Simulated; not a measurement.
# BN: freezing in a mode, part 2 of 2

The task, for BN: freeze in mode 10 at growing amplitude.

DFT r2SCAN, scalar-relativistic, plane waves, PAW. Earlier steps stand in the parts before.

### Step 8. x = 0.105 Å

input.yaml

```yaml
crystal:
  lattice:
    - [2.5539396017, 0.0, 0.0]
    - [-1.2769698009, 2.2117765748, 0.0]
    - [0.0, 0.0, 4.226855]
  atoms:
    - { symbol: B, position: [0.6904032414, 0.3808064828, 0.999724] }
    - { symbol: B, position: [0.3570699081, 0.7141398162, 0.499724] }
    - { symbol: "N", position: [0.6483477995, 0.2966955989, 0.625276] }
    - { symbol: "N", position: [0.3150144661, 0.6300289322, 0.125276] }
basis:
  ecutwfc: 500
kpoints:
  mp_grid: { grid: [12, 12, 6] }
hamiltonian:
  xc: r2scan
scf:
  occupations: { method: gaussian, width: 0.05 }
output:
  forces: true
  stress: true
  eigenvalues: true
```

On the command line:

```console
dft run input.yaml --threads 2 --pin off --max-ram 5120MiB --backend cpu --events-out ev --progress --plain --runs-dir out
```

What it wrote:

```text
Warning: RAYON_NUM_THREADS=2 ignored (pool sized by the plan → 2); use --threads N
Engine: dft, x86_64-unknown-linux-gnu
Pseudopotentials: kind: paw
Pseudopotential: B, paw, valence charge 3, recommended cutoff 500 eV (meta_gga), B.paw
Pseudopotential: N, paw, valence charge 5, recommended cutoff 500 eV (meta_gga), N.paw
Functional definition: r2SCAN
  parameter k0 = 0.174
  parameter k1 = 0.065
  parameter a1 = 4.9479
  exchange = r2scan_x(k0 = k0, k1 = k1, a1 = a1)
  correlation = r2scan_c
Crystal: 4 atoms, lattice volume = 23.876 Å³
Basis set: ecut = 500 eV, 591 PW (Γ), exchange–correlation on 80×80×128 points (64 copies of the dense FFT grid, shifted against one another)
Bands: 12, of which v1, the nominal top of the filled ones, is band 8 counted from 1 (7 counted from 0)
Symmetry: 2 space group operations
Space group: Cm (ITA 8), of the structure as read, at distance tolerance 2.9e-5 Å
k-points: 242 of 864 (time reversal used)
Non-local potential: B, projectors of the file, l = 0: 2, l = 1: 2, l = 2: 1
Non-local potential: N, projectors of the file, l = 0: 2, l = 1: 2, l = 2: 1
PAW form: soft (Blöchl's): semilocal exchange-correlation on the pseudo side does not see the compensation charge
PAW frozen core: B, regenerated for the run's functional (the file was generated under x = pbe(κ = 0.804, μ = 0.2195149727645171), c = pbe(β = 0.06672455060314922))
PAW frozen core: N, regenerated for the run's functional (the file was generated under x = pbe(κ = 0.804, μ = 0.2195149727645171), c = pbe(β = 0.06672455060314922))
PAW one-centre angular grid: B, 302 points (default); XC on 160 Gauss nodes
PAW one-centre angular grid: N, 302 points (default); XC on 160 Gauss nodes
Initial density: superposition of atomic densities (neutral atoms: chi_scale 0, normalization atom), corrected by the library's trained network
Initial wavefunctions: pseudopotential atomic-orbital guess
Functional: x = r2scan, c = r2scan; τ floored in thin density (d = 2e-4 eV/Å³)
SCF iter   1: F=—  HF=-1086.917425 eV  |F-HF|=—  |Δ(HF+E_count)|=         —  Δρ=1.11e-2  dr2=2.09e-2  dr2_τ=6.59e-1  ethr=1.77e-3  ⟨swp⟩=6.5  Hψ=18098  notcnv=0
preconditioner: auto → none  [insulator: Δε(μ)=4.615 eV  Ē_g=18.239 eV  σ=0.050 eV  W_gap=1.00  n_scr=2 (ndim 8)  ℏωp=30.4 eV  f_vac=0.000  D(μ)=0.00/eV (n_scr^D=0)  ε∞_Penn≈3.8]
SCF iter   2: F=—  HF=-1087.093798 eV  |F-HF|=—  |Δ(HF+E_count)|=   1.76e-1  Δρ=6.50e-3  dr2=3.95e-3  dr2_τ=3.40e-4  ethr=1.31e-4  ⟨swp⟩=2.3  Hψ=7826  notcnv=0
SCF iter   3: F=—  HF=-1087.094515 eV  |F-HF|=—  |Δ(HF+E_count)|=   7.17e-4  Δρ=1.08e-3  dr2=1.20e-4  dr2_τ=5.15e-5  ethr=2.47e-5  ⟨swp⟩=2.3  Hψ=4806  notcnv=0
SCF iter   4: F=—  HF=-1087.094551 eV  |F-HF|=—  |Δ(HF+E_count)|=   3.54e-5  Δρ=3.92e-4  dr2=3.48e-5  dr2_τ=5.73e-6  ethr=7.49e-7  ⟨swp⟩=2.2  Hψ=4658  notcnv=0
SCF iter   5: F=—  HF=-1087.094541 eV  |F-HF|=—  |Δ(HF+E_count)|=   9.75e-6  Δρ=9.38e-5  dr2=1.16e-6  dr2_τ=1.54e-7  ethr=2.18e-7  ⟨swp⟩=2.3  Hψ=4509  notcnv=0
SCF iter   6: F=—  HF=-1087.094541 eV  |F-HF|=—  |Δ(HF+E_count)|=   5.44e-7  Δρ=2.17e-5  dr2=1.19e-7  dr2_τ=6.50e-9  ethr=6.25e-10  ⟨swp⟩=6.6  Hψ=14854  notcnv=0
SCF iter   7: F=-1087.094541 eV  HF=-1087.094541 eV  |F-HF|=4.11e-9  |Δ(HF+E_count)|=   2.08e-9  Δρ=8.62e-6  dr2=4.48e-9  dr2_τ=4.54e-10  ethr=6.25e-10  ⟨swp⟩=4.0  Hψ=9113  notcnv=0
SCF 1 converged in 7 iterations: F = -1087.094541 eV  dr2 = 4.48e-9
SCF converged after 7 iterations
Free energy (F): -1087.094541 eV
Harris-Foulkes:  -1087.094541 eV  (|F-HF|=4.11e-9)
Internal energy: -1087.094541 eV  (E = F + TS)
E sigma→0 (E₀):  -1087.094541 eV
Fermi energy:    14.209926 eV
--- Per-component energies (eV) ---
  E_band       = 41.598336
  E_kinetic    = 372.003678
  E_local      = -359.364224  (includes V_loc(G=0)·N_el)
  E_nonlocal   = 112.524800
  E_hartree    = 102.128460
  E_xc         = -184.458218
  E_vxc        = -255.354328  (∫ρ·V_xc dr)
  E_paw        = -419.124284  (= ΣΔE_a)
  E_vpaw       = -46.502218  (= ΣTr[D̂ρ^β])
  E_aug_tail   = 0.000047  (compensation charges beyond the density's cutoff)
  E_vtau       = 14.034149  (kinetic-family band-sum trace: ∫τ·v_τ [+ j·A + Jᵃ·Aᵃ] dr)
  E_ewald      = -710.708787
  E_core_change = -0.096013  (= ΣΔE_core)
  E_smearing   = -0.000000  (= −TS)
  E_closure    = 0.000000  (closes the sum)
  Σ components = -1087.094541   (vs F -1087.094541, Δ=0.00e0)
--- Forces (eV/Å), atoms counted from 1 ---
  atom   1  B      0.00000000    -3.28472397    -0.69431119
  atom   2  B      0.00000000    -5.68963295    -1.08611909
  atom   3  N     -0.00000000     5.76951481     1.09121383
  atom   4  N     -0.00000000     3.20475503     0.68916001
  max |Σ_I F_I| component: 8.71e-5 eV/Å
--- Stress (GPa, compression-positive) ---
        1.823403      -0.000000      -0.000000
       -0.000000      16.212308       5.021162
       -0.000000       5.021134      -1.288072
  P = ⅓ Tr σ = 5.5825 GPa (55.825 kbar)
--- Band table (eV; the first three rows and the last of 242) ---
  k-point 0: bands = ["-10.3737", "-6.2610", "-0.2065", "8.0734", "8.0878", "10.4418", "11.5331", "11.9093", "19.4588", "19.5126", "19.9802", "20.5080"]
  k-point 1: bands = ["-10.2044", "-6.7934", "0.6223", "8.0563", "8.1281", "9.7597", "11.4358", "11.6805", "19.3831", "19.5625", "20.1471", "20.9477"]
  k-point 2: bands = ["-9.7036", "-7.8594", "2.5503", "7.1900", "8.2468", "8.7577", "11.2331", "11.3741", "19.3144", "19.6732", "20.2367", "21.6028"]
  k-point 241: bands = ["-5.7542", "-5.6767", "1.6653", "2.4641", "4.0202", "5.0773", "7.3666", "8.2078", "19.4724", "20.5900", "21.2787", "22.7415"]
```

Wall time 2.3 s (2 threads of AMD EPYC 9R45 (Zen 5), shared host); peak memory 0.51 GiB.

### Step 9. x = 0.075 Å

input.yaml

```yaml
crystal:
  lattice:
    - [2.5539396017, 0.0, 0.0]
    - [-1.2769698009, 2.2117765748, 0.0]
    - [0.0, 0.0, 4.226855]
  atoms:
    - { symbol: B, position: [0.6836213629, 0.3672427258, 0.999724] }
    - { symbol: B, position: [0.3502880296, 0.7005760592, 0.499724] }
    - { symbol: "N", position: [0.6535817615, 0.307163523, 0.625276] }
    - { symbol: "N", position: [0.3202484282, 0.6404968564, 0.125276] }
basis:
  ecutwfc: 500
kpoints:
  mp_grid: { grid: [12, 12, 6] }
hamiltonian:
  xc: r2scan
scf:
  occupations: { method: gaussian, width: 0.05 }
output:
  forces: true
  stress: true
  eigenvalues: true
```

On the command line:

```console
dft run input.yaml --threads 2 --pin off --max-ram 5120MiB --backend cpu --events-out ev --progress --plain --runs-dir out
```

What it wrote:

```text
[... 35 lines left out ...]
SCF 1 converged in 7 iterations: F = -1087.503818 eV  dr2 = 1.08e-8
SCF converged after 7 iterations
Free energy (F): -1087.503818 eV
Harris-Foulkes:  -1087.503818 eV  (|F-HF|=1.37e-9)
Internal energy: -1087.503818 eV  (E = F + TS)
E sigma→0 (E₀):  -1087.503818 eV
Fermi energy:    14.142537 eV
--- Per-component energies (eV) ---
  E_band       = 41.832807
  E_kinetic    = 371.359500
  E_local      = -356.889940  (includes V_loc(G=0)·N_el)
  E_nonlocal   = 112.045866
  E_hartree    = 101.429818
  E_xc         = -184.397254
  E_vxc        = -255.239269  (∫ρ·V_xc dr)
  E_paw        = -418.957326  (= ΣΔE_a)
  E_vpaw       = -46.310625  (= ΣTr[D̂ρ^β])
  E_aug_tail   = 0.000047  (compensation charges beyond the density's cutoff)
  E_vtau       = 14.008511  (kinetic-family band-sum trace: ∫τ·v_τ [+ j·A + Jᵃ·Aᵃ] dr)
  E_ewald      = -711.998515
  E_core_change = -0.096013  (= ΣΔE_core)
  E_smearing   = -0.000000  (= −TS)
  E_closure    = -0.000000  (closes the sum)
  Σ components = -1087.503818   (vs F -1087.503818, Δ=0.00e0)
--- Forces (eV/Å), atoms counted from 1 ---
  atom   1  B      0.00000000    -2.60710897    -0.36979930
  atom   2  B      0.00000000    -3.81873643    -0.50987014
  atom   3  N     -0.00000000     3.86216042     0.51160507
  atom   4  N     -0.00000000     2.56362624     0.36803002
  max |Σ_I F_I| component: 5.87e-5 eV/Å
--- Stress (GPa, compression-positive) ---
       -1.148715      -0.000000      -0.000000
       -0.000000       5.881729       3.291681
       -0.000000       3.291715      -3.253173
  P = ⅓ Tr σ = 0.4933 GPa (4.933 kbar)
--- Band table (eV; the first three rows and the last of 242) ---
  k-point 0: bands = ["-10.3602", "-6.2179", "-0.2081", "8.3916", "8.4185", "10.4252", "11.3288", "11.6585", "19.7003", "19.7331", "20.1405", "20.6498"]
  k-point 1: bands = ["-10.1903", "-6.7577", "0.6328", "8.4422", "8.4656", "9.6958", "11.2043", "11.3986", "19.6813", "19.8381", "20.4556", "20.9118"]
  k-point 2: bands = ["-9.6876", "-7.8336", "2.5873", "7.4231", "8.6345", "8.8541", "10.9366", "11.0351", "19.7385", "20.0772", "20.5622", "21.4926"]
  k-point 241: bands = ["-5.6903", "-5.6363", "1.7954", "2.3847", "4.1959", "4.9643", "7.4021", "8.0272", "19.7564", "20.6139", "21.7752", "23.1675"]
```

It took 2.2 s on 2 threads of AMD EPYC 9R45 (Zen 5), shared host; peak memory 0.47 GiB.

### Step 10. Point x = 0.045 Å

input.yaml

```yaml
crystal:
  lattice:
    - [2.5539396017, 0.0, 0.0]
    - [-1.2769698009, 2.2117765748, 0.0]
    - [0.0, 0.0, 4.226855]
  atoms:
    - { symbol: B, position: [0.6768394844, 0.3536789688, 0.999724] }
    - { symbol: B, position: [0.3435061511, 0.6870123022, 0.499724] }
    - { symbol: "N", position: [0.6588157236, 0.3176314472, 0.625276] }
    - { symbol: "N", position: [0.3254823902, 0.6509647805, 0.125276] }
basis:
  ecutwfc: 500
kpoints:
  mp_grid: { grid: [12, 12, 6] }
hamiltonian:
  xc: r2scan
scf:
  occupations: { method: gaussian, width: 0.05 }
output:
  forces: true
  stress: true
  eigenvalues: true
  write_density: true
  write_potential: true
  elf: true
  volumetric_format: npy
```

On the command line:

```console
dft run input.yaml --threads 2 --pin off --max-ram 5120MiB --backend cpu --events-out ev --progress --plain --runs-dir out
```

What it wrote:

```text
[... 34 lines left out ...]
SCF 1 converged in 6 iterations: F = -1087.777444 eV  dr2 = 2.28e-8
SCF converged after 6 iterations
Free energy (F): -1087.777444 eV
Harris-Foulkes:  -1087.777444 eV  (|F-HF|=5.33e-10)
Internal energy: -1087.777444 eV  (E = F + TS)
E sigma→0 (E₀):  -1087.777444 eV
Fermi energy:    14.033688 eV
--- Per-component energies (eV) ---
  E_band       = 41.985798
  E_kinetic    = 370.939535
  E_local      = -355.260808  (includes V_loc(G=0)·N_el)
  E_nonlocal   = 111.730237
  E_hartree    = 100.968091
  E_xc         = -184.358299
  E_vxc        = -255.164652  (∫ρ·V_xc dr)
  E_paw        = -418.847420  (= ΣΔE_a)
  E_vpaw       = -46.184119  (= ΣTr[D̂ρ^β])
  E_aug_tail   = 0.000046  (compensation charges beyond the density's cutoff)
  E_vtau       = 13.991262  (kinetic-family band-sum trace: ∫τ·v_τ [+ j·A + Jᵃ·Aᵃ] dr)
  E_ewald      = -712.852812
  E_core_change = -0.096013  (= ΣΔE_core)
  E_smearing   = -0.000000  (= −TS)
  E_closure    = 0.000000  (closes the sum)
  Σ components = -1087.777444   (vs F -1087.777444, Δ=0.00e0)
--- Forces (eV/Å), atoms counted from 1 ---
  atom   1  B      0.00000000    -1.71740810    -0.12713911
  atom   2  B      0.00000000    -2.14967502    -0.15694934
  atom   3  N     -0.00000000     2.16594407     0.15737491
  atom   4  N     -0.00000000     1.70107755     0.12671432
  max |Σ_I F_I| component: 6.15e-5 eV/Å
--- Stress (GPa, compression-positive) ---
       -3.271351      -0.000000      -0.000000
       -0.000000      -0.820330       1.870474
       -0.000000       1.870481      -4.501646
  P = ⅓ Tr σ = -2.8644 GPa (-28.644 kbar)
--- Band table (eV; the first three rows and the last of 242) ---
  k-point 0: bands = ["-10.3510", "-6.1891", "-0.2089", "8.6513", "8.6721", "10.5043", "11.1383", "11.3587", "19.9001", "19.9298", "20.2387", "20.8497"]
  k-point 1: bands = ["-10.1808", "-6.7338", "0.6399", "8.7491", "8.7565", "9.7038", "10.9848", "11.0929", "19.9904", "20.0893", "20.6935", "20.8985"]
  k-point 2: bands = ["-9.6768", "-7.8162", "2.6114", "7.5636", "8.9929", "9.0517", "10.6325", "10.6805", "20.2423", "20.4846", "20.8454", "21.3488"]
  k-point 241: bands = ["-5.6446", "-5.6116", "1.9255", "2.2863", "4.3746", "4.8392", "7.4675", "7.8532", "20.0114", "20.5451", "22.2969", "23.4220"]
```

Run time: 2.8 s. Hardware: 2 threads of AMD EPYC 9R45 (Zen 5), shared host; peak memory 0.51 GiB.

Axes a, b and c in the maps are those of this run's conventional cell (a, b, c = 4.424, 2.554, 4.227 Å).

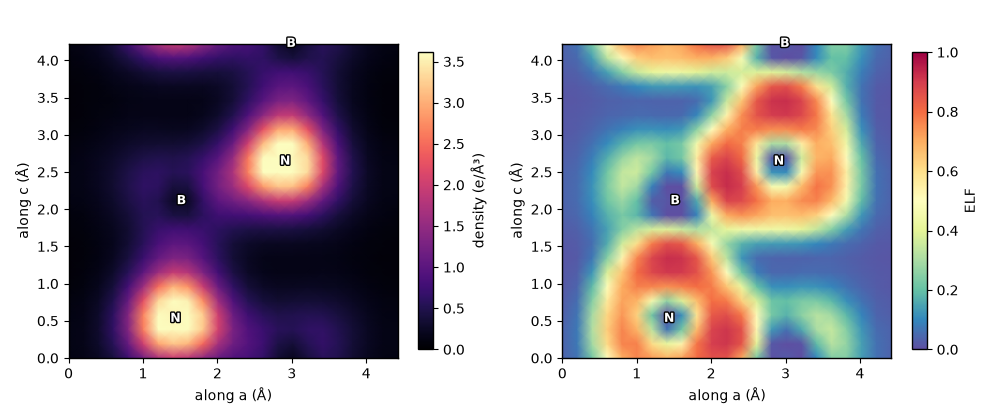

Density (left) and ELF (right) in a lattice plane of the grid's cell (edges 4.42 and 4.23 Å, at 0.000 of the third edge), which holds B and N. Only atoms in the plane are labelled. Both are smooth fields of the valence electrons: close to the nuclei they are not physical.

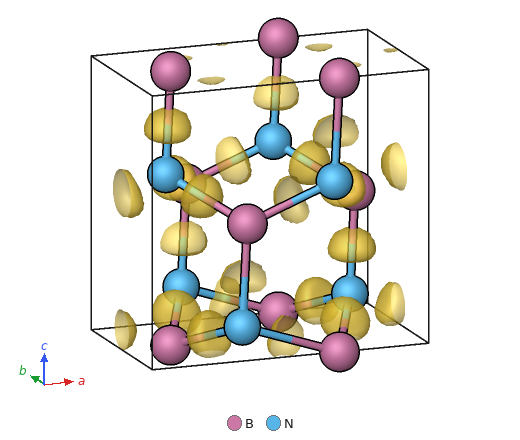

Surface of ELF = 0.85, drawn in one cell.

The highest ELF values outside the cores: 0.93 on the B–N line, 0.6 Å from B; 0.91 on the N–B line, 0.7 Å from N.

### Step 11. x = 0.015 Å

input.yaml

```yaml
crystal:
  lattice:
    - [2.5539396017, 0.0, 0.0]
    - [-1.2769698009, 2.2117765748, 0.0]
    - [0.0, 0.0, 4.226855]
  atoms:
    - { symbol: B, position: [0.6700576059, 0.3401152118, 0.999724] }
    - { symbol: B, position: [0.3367242726, 0.6734485452, 0.499724] }
    - { symbol: "N", position: [0.6640496856, 0.3280993713, 0.625276] }
    - { symbol: "N", position: [0.3307163523, 0.6614327046, 0.125276] }
basis:
  ecutwfc: 500
kpoints:
  mp_grid: { grid: [12, 12, 6] }
hamiltonian:
  xc: r2scan
scf:
  occupations: { method: gaussian, width: 0.05 }
output:
  forces: true
  stress: true
  eigenvalues: true
```

On the command line:

```console
dft run input.yaml --threads 2 --pin off --max-ram 5120MiB --backend cpu --events-out ev --progress --plain --runs-dir out
```

What it wrote:

```text
Warning: RAYON_NUM_THREADS=2 ignored (pool sized by the plan → 2); use --threads N
[... 10 set-up lines as earlier in the session ...]
Crystal: 4 atoms, lattice volume = 23.876 Å³
Basis set: ecut = 500 eV, 591 PW (Γ), exchange–correlation on 80×80×128 points (64 copies of the dense FFT grid, shifted against one another)
Bands: 12, of which v1, the nominal top of the filled ones, is band 8 counted from 1 (7 counted from 0)
[... 2 set-up lines as earlier in the session ...]
k-points: 242 of 864 (time reversal used)
[... 10 set-up lines as earlier in the session ...]
SCF iter   1: F=—  HF=-1087.729699 eV  |F-HF|=—  |Δ(HF+E_count)|=         —  Δρ=1.02e-2  dr2=1.67e-2  dr2_τ=6.28e-1  ethr=1.77e-3  ⟨swp⟩=6.2  Hψ=17686  notcnv=0
preconditioner: auto → none  [insulator: Δε(μ)=5.667 eV  Ē_g=18.659 eV  σ=0.050 eV  W_gap=1.00  n_scr=2 (ndim 8)  ℏωp=30.4 eV  f_vac=0.000  D(μ)=0.00/eV (n_scr^D=0)  ε∞_Penn≈3.7]
SCF iter   2: F=—  HF=-1087.914164 eV  |F-HF|=—  |Δ(HF+E_count)|=   1.84e-1  Δρ=6.33e-3  dr2=3.80e-3  dr2_τ=2.55e-4  ethr=1.04e-4  ⟨swp⟩=2.2  Hψ=7790  notcnv=0
SCF iter   3: F=—  HF=-1087.914585 eV  |F-HF|=—  |Δ(HF+E_count)|=   4.21e-4  Δρ=5.23e-4  dr2=2.71e-5  dr2_τ=3.96e-5  ethr=2.38e-5  ⟨swp⟩=2.5  Hψ=5028  notcnv=0
SCF iter   4: F=—  HF=-1087.914602 eV  |F-HF|=—  |Δ(HF+E_count)|=   1.67e-5  Δρ=1.04e-4  dr2=9.51e-7  dr2_τ=1.21e-7  ethr=1.69e-7  ⟨swp⟩=2.2  Hψ=4836  notcnv=0
SCF iter   5: F=—  HF=-1087.914602 eV  |F-HF|=—  |Δ(HF+E_count)|=   5.29e-7  Δρ=3.39e-5  dr2=2.31e-7  dr2_τ=1.42e-8  ethr=5.95e-9  ⟨swp⟩=2.0  Hψ=4721  notcnv=0
SCF iter   6: F=-1087.914602 eV  HF=-1087.914602 eV  |F-HF|=1.29e-9  |Δ(HF+E_count)|=   2.13e-8  Δρ=7.54e-6  dr2=6.14e-9  dr2_τ=7.66e-10  ethr=6.25e-10  ⟨swp⟩=5.0  Hψ=13172  notcnv=0
SCF 1 converged in 6 iterations: F = -1087.914602 eV  dr2 = 6.14e-9
SCF converged after 6 iterations
Free energy (F): -1087.914602 eV
Harris-Foulkes:  -1087.914602 eV  (|F-HF|=1.29e-9)
Internal energy: -1087.914602 eV  (E = F + TS)
E sigma→0 (E₀):  -1087.914602 eV
Fermi energy:    13.910627 eV
--- Per-component energies (eV) ---
  E_band       = 42.062507
  E_kinetic    = 370.731487
  E_local      = -354.449283  (includes V_loc(G=0)·N_el)
  E_nonlocal   = 111.572638
  E_hartree    = 100.736573
  E_xc         = -184.339230
  E_vxc        = -255.127878  (∫ρ·V_xc dr)
  E_paw        = -418.792489  (= ΣΔE_a)
  E_vpaw       = -46.120821  (= ΣTr[D̂ρ^β])
  E_aug_tail   = 0.000046  (compensation charges beyond the density's cutoff)
  E_vtau       = 13.982558  (kinetic-family band-sum trace: ∫τ·v_τ [+ j·A + Jᵃ·Aᵃ] dr)
  E_ewald      = -713.278330
  E_core_change = -0.096013  (= ΣΔE_core)
  E_smearing   = -0.000000  (= −TS)
  E_closure    = 0.000000  (closes the sum)
  Σ components = -1087.914602   (vs F -1087.914602, Δ=0.00e0)
--- Forces (eV/Å), atoms counted from 1 ---
  atom   1  B      0.00000000    -0.62184539     0.00674583
  atom   2  B      0.00000000    -0.66964919     0.00566181
  atom   3  N     -0.00000000     0.67148536    -0.00563529
  atom   4  N     -0.00000000     0.61999768    -0.00679354
  max |Σ_I F_I| component: 2.12e-5 eV/Å
--- Stress (GPa, compression-positive) ---
       -4.378567      -0.000000      -0.000000
       -0.000000      -4.110891       0.607382
       -0.000000       0.607376      -5.107920
  P = ⅓ Tr σ = -4.5325 GPa (-45.325 kbar)
--- Band table (eV; the first three rows and the last of 242) ---
  k-point 0: bands = ["-10.3463", "-6.1746", "-0.2092", "8.8043", "8.8078", "10.6707", "11.0182", "11.0700", "20.0411", "20.0485", "20.2465", "21.0291"]
  k-point 1: bands = ["-10.1759", "-6.7217", "0.6435", "8.9221", "8.9254", "9.7740", "10.8420", "10.8590", "20.2272", "20.2456", "20.6811", "21.0371"]
  k-point 2: bands = ["-9.6713", "-7.8074", "2.6233", "7.6223", "9.2500", "9.2544", "10.4009", "10.4078", "20.7182", "20.7855", "21.0589", "21.1581"]
  k-point 241: bands = ["-5.6159", "-5.6047", "2.0529", "2.1744", "4.5446", "4.6999", "7.5660", "7.6965", "20.2323", "20.4130", "22.7957", "23.2165"]
```

Run time: 2.1 s. Hardware: 2 threads of AMD EPYC 9R45 (Zen 5), shared host; peak memory 0.51 GiB.

### Step 12. Results of the scan

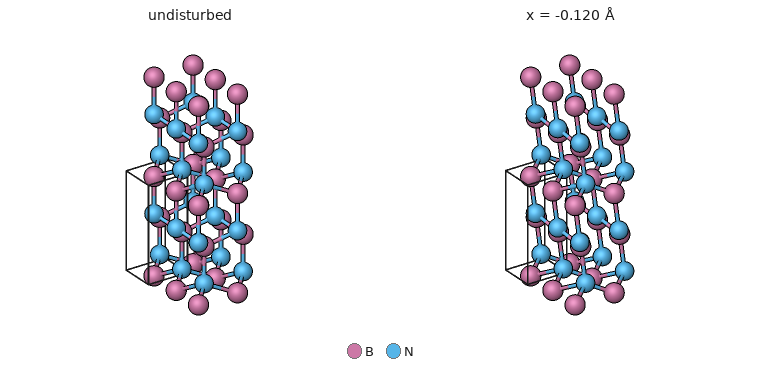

The undisturbed cell and the costliest point of the scan, at one scale, with neighbouring cells.

The scan, with free energies counted from the undisturbed cell:

```csv
x (Å),ΔE (meV/cell),force along the mode (eV/Å),pressure (GPa),gap on the mesh (eV)
-0.120,1092.7,18.168,8.8,4.44
-0.060,274.1,9.122,-1.4,5.16
0.000,0.0,0.000,-4.7,5.76
0.015,17.2,-2.288,-4.5,5.68
0.030,68.6,-4.573,-3.9,5.53
0.045,154.3,-6.851,-2.9,5.35
0.075,427.9,-11.385,0.5,4.97
0.090,615.7,-13.642,2.8,4.78
0.105,837.2,-15.900,5.6,4.60
```

Not run, since symmetry makes them alike: 0.120 repeats -0.120, -0.090 repeats 0.090, 0.060 repeats -0.060, -0.030 repeats 0.030. Energy, pressure and gap are the same there.

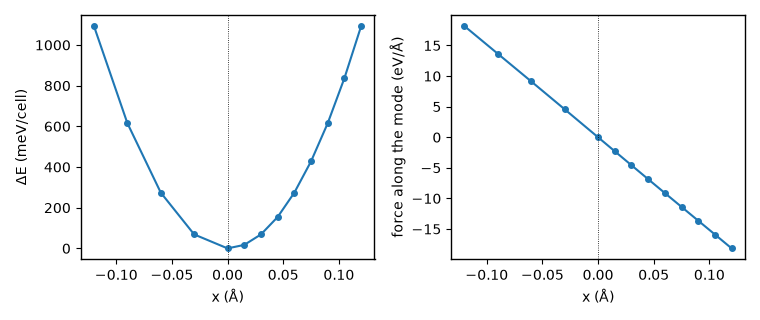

ΔE and force along the mode along the scan; points alike by symmetry are filled in.

### Step 13. Outcome

This closing draws on all 2 parts.

| quantity | value |
| --- | --- |
| harmonic wavenumber of the mode | 1041 cm⁻¹ |
| the same from the force at an amplitude of 0.015 Å | 1041 cm⁻¹ |

In words: The force at the smallest amplitude gives 1041 cm⁻¹ against 1041 cm⁻¹ from the phonon run, so the curve is close to a parabola there. No sampled point lies below the undisturbed cell. The gap on the mesh stays between 4.44 and 5.76 eV.
